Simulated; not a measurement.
MgO

```
Mg O
1.0
     3.02243    0.00000    0.00000
    -1.51122    2.61751    0.00000
     0.00000    0.00000   11.60071
Mg O
4 4
Direct
  0.33333 0.66667 0.96959
  0.00000 0.00000 0.22094
  0.00000 0.00000 0.72094
  0.66667 0.33333 0.46959
  0.33333 0.66667 0.77992
  0.00000 0.00000 0.52954
  0.00000 0.00000 0.02954
  0.66667 0.33333 0.27992
```

Space group P6₃mc; a point of a scan over the structure, not its minimum; a structure from a database of computed crystals, not necessarily the ambient phase; not relaxed (largest force 1.2 eV/Å); computed pressure about 11 GPa in this cell; PAW files of the earlier set (soft_1).

All numbers below come from DFT PBEsol, scalar-relativistic, plane waves, PAW.

In a PAW calculation such maps are meaningful between the atoms, not at the nuclei.

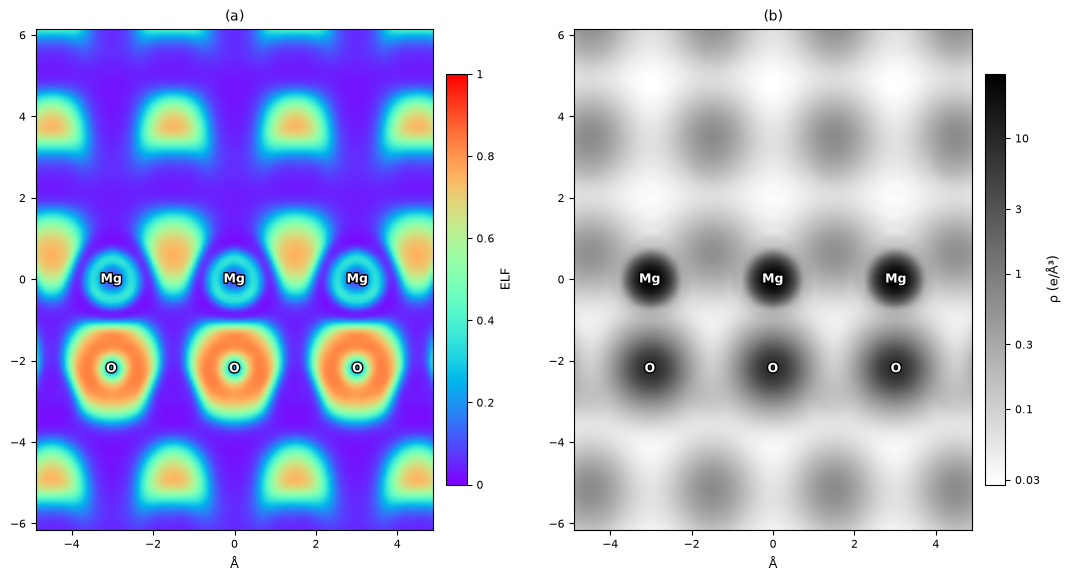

Figure 1. (a) ELF; (b) valence charge density (pseudo) on the (100) plane of the conventional cell.

Question: Describe what can be read from this map.

Answer:
- The plane passes through Mg and O nuclei.
- Atoms just off the plane (Mg, 0.9 Å away and O, 0.9 Å away) can leave unmarked features too.
- Between the atoms the lowest density in this plane is 0.03 e/Å³.

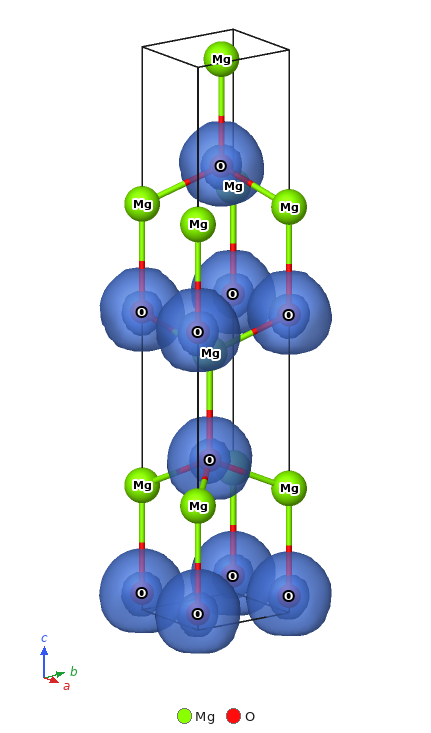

Figure 2. Isosurface of the electron localisation function at 0.75 (blue), seen slightly off an axis. Core shells and regions of very low density are left out. Sticks mark near contacts.

Question: Identify the bonds, lone pairs and shells in this picture.

Answer: The ELF exceeds this value in four regions wrapped around O (the valence shell of each), counted in one cell of 8 atoms. Any copies at cell faces, edges or corners count once. Along the contacts the grid gives the following. Mg–O (1.87 Å): the ELF peaks at about 0.85 in the valence shell of O, 0.7 Å from its nucleus, and is about 0.40 at the midpoint; a closed-shell, largely ionic contact.

Question: Metal or insulator at this level of theory?

Answer: It is gapped, with a Kohn–Sham gap of 3.2 eV on the k-point mesh, an upper bound to the gap of this method.

Run time: the PBEsol single point behind this (8 atoms in its input) needed 17 s on 2 threads of Arm Neoverse N1, with a peak memory of 0.41 GiB. The command was `dft run input.yaml --threads 2 --pin off --max-ram 4096MiB --backend cpu --events-out ev --progress --plain --runs-dir out`. The host was shared, so the time is rough. The program was a development build.
